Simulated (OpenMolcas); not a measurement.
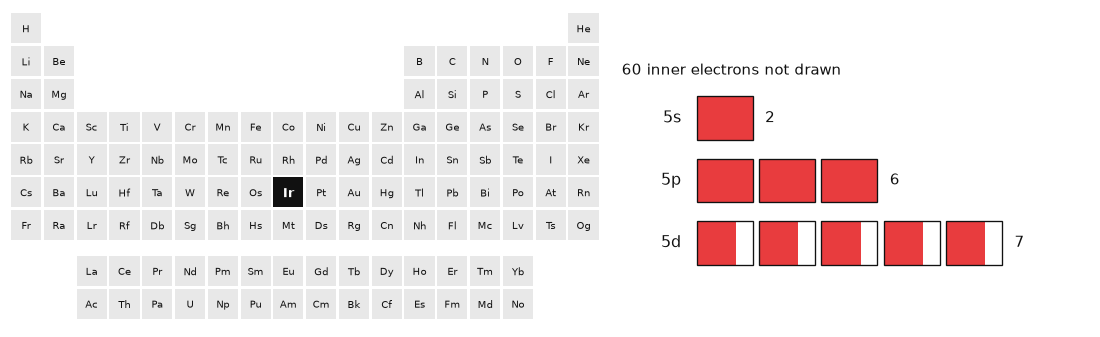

**Figure 1.** Left, the place of iridium in the periodic table; right, the outer shells of the leading configuration of the lowest level: a box for each of the 2l + 1 orbitals, shaded by the share of the shell that is filled, with the electron count at the right.

# Ir²⁺: multiconfigurational calculation

System: Ir²⁺.
Method: state-averaged SS-CASPT2, IPEA shift 0.25, imaginary shift 0.3 hartree, closed shells 5s 5p correlated, active space 7 electrons in the shell 5d, basis ANO-RCC-VQZP, DKH2 scalar Hamiltonian, spin-orbit coupling by RASSI with atomic mean-field integrals (OpenMolcas).

### Results in brief

```tsv
quantity	value
outcome	converged; degenerate states are split by up to 429 cm⁻¹
lowest level	5d⁷ ⁴F₉/₂
first excited level	5d⁷ ⁴F₇/₂, 7,752 cm⁻¹
energy of the lowest spin-free term	−17810.24081 hartree
energy of the lowest spin-orbit level	−17810.27966 hartree
CASPT2 correlation energy	−0.4491 hartree
largest spread among components of a term	428.6 cm⁻¹
lowest reference weight	0.918
hardware	1 CPU thread, shared host
wall time	23 s
```

### Remarks

The components of ²H, which symmetry makes degenerate, are split by 429 cm⁻¹ in CASPT2, and those of 5 more by over 50 cm⁻¹. This is an artefact; the levels of such states rest on averages and are uncertain by about as much. The run is of multi-state type; this report uses its single-state energies. Limits: only configurations of the active space are included.

### Input
```
&GATEWAY
Coord
1

Ir 0.0 0.0 0.0
Basis=ANO-RCC-VQZP
Group=XYZ
NoMove
AngMom=0.0 0.0 0.0
AMFI
&SEWARD
&RASSCF
FileOrb=start.orb
Symmetry=1
Spin=4
nActEl=7 0 0
Inactive=15 19
Ras2=5 0
CIRoot=10 10 1
SDav=10
CIMx=300
Iter=120 100
PrWF=0.3
OrbListing=Nothing
MaxOrb=0
Atom
>>> COPY $Project.JobIph JOB001
&RASSCF
FileOrb=start.orb
Symmetry=1
Spin=2
nActEl=7 0 0
Inactive=15 19
Ras2=5 0
CIRoot=40 40 1
SDav=40
CIMx=300
Iter=120 100
PrWF=0.3
OrbListing=Nothing
MaxOrb=0
Atom
>>> COPY $Project.JobIph JOB002
&RASSI
NrOfJobIphs=2 10 40
1 2 3 4 5 6 7 8 9 10
1 2 3 4 5 6 7 8 9 10 11 12 13 14 15 16 17 18 19 20 21 22 23 24 25 26 27
28 29 30 31 32 33 34 35 36 37 38 39 40
IphNames
JOB001
JOB002
EJob
SpinOrbit
DIPRint=1.0
SOCoupling=1000.0
Subsets=2
MEES
Property=10
'ANGMOM' 1 'ANGMOM' 2 'ANGMOM' 3 'MLTPL  1' 1 'MLTPL  1' 2 'MLTPL  1' 3
'AMFI' 1 'AMFI' 2 'AMFI' 3 'MLTPL  2' 6
SOProperty=3
'ANGMOM' 1 'ANGMOM' 2 'ANGMOM' 3
>>> COPY JOB001 $Project.JobIph
&CASPT2
Multistate=10 1 2 3 4 5 6 7 8 9 10
Frozen=14 16
IPEA=0.25
Imaginary=0.3
MaxIter=60
WThr=0.0 0.3 0.05
PrWF=0.5
NoMix
>>> COPY JOB002 $Project.JobIph
&CASPT2
Multistate=40 1 2 3 4 5 6 7 8 9 10 11 12 13 14 15 16 17 18 19 20 21 22
23 24 25 26 27 28 29 30 31 32 33 34 35 36 37 38 39 40
Frozen=14 16
IPEA=0.25
Imaginary=0.3
MaxIter=60
WThr=0.0 0.3 0.05
PrWF=0.5
NoMix
```

The file start.orb holds starting orbitals from an earlier step. A driver script formed the levels outside the program, from RASSI's spin-orbit matrix and the CASPT2 energies (for multi-state variants, the effective Hamiltonian), averaged over the components of each term or state. The log and the time are those of the CASPT2 step.

Run as:
```bash
OMP_NUM_THREADS=1 MOLCAS_MEM=1689 MOLCAS_PROJECT=a pymolcas a.inp > a.log  # once for each step of the input, in one work folder
```

### Log (extracts)
```
--- CASPT2 ---
Orbital specifications:
      -----------------------

      Symmetry species                           1   2
                                                ag  au
      Frozen orbitals                           14  16
      Inactive orbitals                          1   3
      Active orbitals                            5   0
      Secondary orbitals                        37  44
      Deleted orbitals                           0   0
      Number of basis functions                 57  63
Type of calculation                        MS-CASPT2
      Fock operator                              state-specific
      IPEA shift                                 0.25
      Real shift                                 0.00
      Imaginary shift                            0.30
      The input orbitals will be transformed to quasi-canonical
Reference energy:      -17809.7916594236
      E2 (Non-variational):      -0.4474325626
      Shift correction:          -0.0017692158
      E2 (Variational):          -0.4492017784
      Total energy:          -17810.2408612020
      Residual norm:              0.0000000366
      Reference weight:           0.92912
      Contributions to the CASPT2 correlation energy
      Active & Virtual Only:         -0.1554922008
      One Inactive Excited:          -0.1992539612
      Two Inactive Excited:          -0.0926864007
Reference energy:      -17809.7916594236
      E2 (Non-variational):      -0.4474192489
      Shift correction:          -0.0017719539
      E2 (Variational):          -0.4491912028
      Total energy:          -17810.2408506264
      Residual norm:              0.0000000374
      Reference weight:           0.92910
      Contributions to the CASPT2 correlation energy
      Active & Virtual Only:         -0.1555051931
      One Inactive Excited:          -0.1992379653
      Two Inactive Excited:          -0.0926760905
::    CASPT2 Root  1     Total energy: -17810.24086120
::    CASPT2 Root  2     Total energy: -17810.24085063
::    CASPT2 Root  3     Total energy: -17810.24122839
::    CASPT2 Root  4     Total energy: -17810.24076451
::    CASPT2 Root  5     Total energy: -17810.24069540
::    CASPT2 Root  6     Total energy: -17810.24126014
::    CASPT2 Root  7     Total energy: -17810.23998520
::    CASPT2 Root  8     Total energy: -17810.19961942
::    CASPT2 Root  9     Total energy: -17810.19961955
::    CASPT2 Root 10     Total energy: -17810.19961951
::    MS-CASPT2 Root  1     Total energy: -17810.24310079
::    MS-CASPT2 Root  2     Total energy: -17810.24185632
::    MS-CASPT2 Root  3     Total energy: -17810.24088369
::    MS-CASPT2 Root  4     Total energy: -17810.24073075
::    MS-CASPT2 Root  5     Total energy: -17810.24028919
::    MS-CASPT2 Root  6     Total energy: -17810.23991504
::    MS-CASPT2 Root  7     Total energy: -17810.23905762
::    MS-CASPT2 Root  8     Total energy: -17810.19959873
::    MS-CASPT2 Root  9     Total energy: -17810.19956745
::    MS-CASPT2 Root 10     Total energy: -17810.19950435
--- CASPT2 ---
Orbital specifications:
      -----------------------

      Symmetry species                           1   2
                                                ag  au
      Frozen orbitals                           14  16
      Inactive orbitals                          1   3
      Active orbitals                            5   0
      Secondary orbitals                        37  44
      Deleted orbitals                           0   0
      Number of basis functions                 57  63
Type of calculation                        MS-CASPT2
      Fock operator                              state-specific
      IPEA shift                                 0.25
      Real shift                                 0.00
      Imaginary shift                            0.30
      The input orbitals will be transformed to quasi-canonical
Reference energy:      -17809.7304572932
      E2 (Non-variational):      -0.4574024122
      Shift correction:          -0.0019266698
      E2 (Variational):          -0.4593290820
      Total energy:          -17810.1897863752
      Residual norm:              0.0000006588
      Reference weight:           0.92613
      Contributions to the CASPT2 correlation energy
      Active & Virtual Only:         -0.1640448476
      One Inactive Excited:          -0.1996814259
      Two Inactive Excited:          -0.0936761388
Reference energy:      -17809.7304572932
      E2 (Non-variational):      -0.4574167428
      Shift correction:          -0.0019277178
      E2 (Variational):          -0.4593444606
      Total energy:          -17810.1898017538
      Residual norm:              0.0000006334
      Reference weight:           0.92612
      Contributions to the CASPT2 correlation energy
      Active & Virtual Only:         -0.1640726512
      One Inactive Excited:          -0.1996804440
      Two Inactive Excited:          -0.0936636477
::    CASPT2 Root  1     Total energy: -17810.18978638
::    CASPT2 Root  2     Total energy: -17810.18980175
::    CASPT2 Root  3     Total energy: -17810.18963556
::    CASPT2 Root  4     Total energy: -17810.18955310
::    CASPT2 Root  5     Total energy: -17810.18946644
::    CASPT2 Root  6     Total energy: -17810.18948058
::    CASPT2 Root  7     Total energy: -17810.18953972
::    CASPT2 Root  8     Total energy: -17810.18980247
::    CASPT2 Root  9     Total energy: -17810.18979892
::    CASPT2 Root 10     Total energy: -17810.17176666
::    CASPT2 Root 11     Total energy: -17810.17273842
::    CASPT2 Root 12     Total energy: -17810.17238222
::    CASPT2 Root 13     Total energy: -17810.17304567
::    CASPT2 Root 14     Total energy: -17810.17539683
::    CASPT2 Root 15     Total energy: -17810.17285253
::    CASPT2 Root 16     Total energy: -17810.17496702
::    CASPT2 Root 17     Total energy: -17810.17287344
::    CASPT2 Root 18     Total energy: -17810.17213210
::    CASPT2 Root 19     Total energy: -17810.17305194
::    CASPT2 Root 20     Total energy: -17810.17225960
::    CASPT2 Root 21     Total energy: -17810.17205011
::    CASPT2 Root 22     Total energy: -17810.17249379
::    CASPT2 Root 23     Total energy: -17810.17251201
::    CASPT2 Root 24     Total energy: -17810.17094225
::    CASPT2 Root 25     Total energy: -17810.17108055
::    CASPT2 Root 26     Total energy: -17810.17077435
::    CASPT2 Root 27     Total energy: -17810.17094482
::    CASPT2 Root 28     Total energy: -17810.17081870
::    CASPT2 Root 29     Total energy: -17810.13378165
::    CASPT2 Root 30     Total energy: -17810.13409054
```

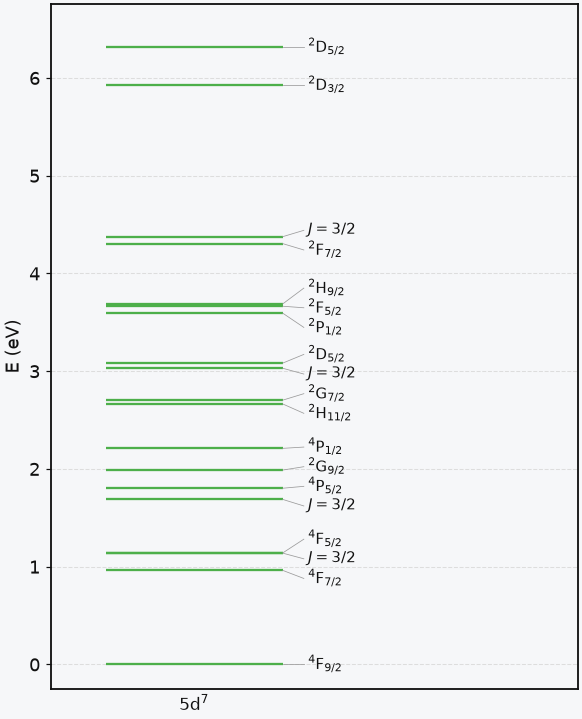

**Figure 2.** Level diagram of Ir III (Ir²⁺). The lowest level is 5d⁷ ⁴F₉/₂. The first excited level, 5d⁷ ⁴F₇/₂, lies at 0.961 eV. All levels drawn have even parity, so no electric dipole line joins them. The leading LS term holds 72 % of a level on average, 85 % of the ground level. The ground level has g = 1.300. Spin-orbit coupling puts the ground level 1.06 eV below the lowest spin-free term.

| Configuration | Level | E (eV) |
| --- | --- | --- |
| 5d⁷ | ⁴F₉/₂ | 0 |
| 5d⁷ | ⁴F₇/₂ | 0.9612 |
| 5d⁷ | J = 3/2 (even, mixed) | 1.138 |
| 5d⁷ | ⁴F₅/₂ | 1.140 |
| 5d⁷ | J = 3/2 (even, mixed) | 1.687 |
| 5d⁷ | ⁴P₅/₂ | 1.802 |
| 5d⁷ | ²G₉/₂ | 1.988 |
| 5d⁷ | ⁴P₁/₂ | 2.210 |
| 5d⁷ | ²H₁₁/₂ | 2.664 |
| 5d⁷ | ²G₇/₂ | 2.703 |
| 5d⁷ | J = 3/2 (even, mixed) | 3.029 |
| 5d⁷ | ²D₅/₂ | 3.082 |
| 5d⁷ | ²P₁/₂ | 3.593 |
| 5d⁷ | ²F₅/₂ | 3.664 |
| 5d⁷ | ²H₉/₂ | 3.688 |
| 5d⁷ | ²F₇/₂ | 4.304 |
| 5d⁷ | J = 3/2 (even, mixed) | 4.376 |
| 5d⁷ | ²D₃/₂ | 5.927 |
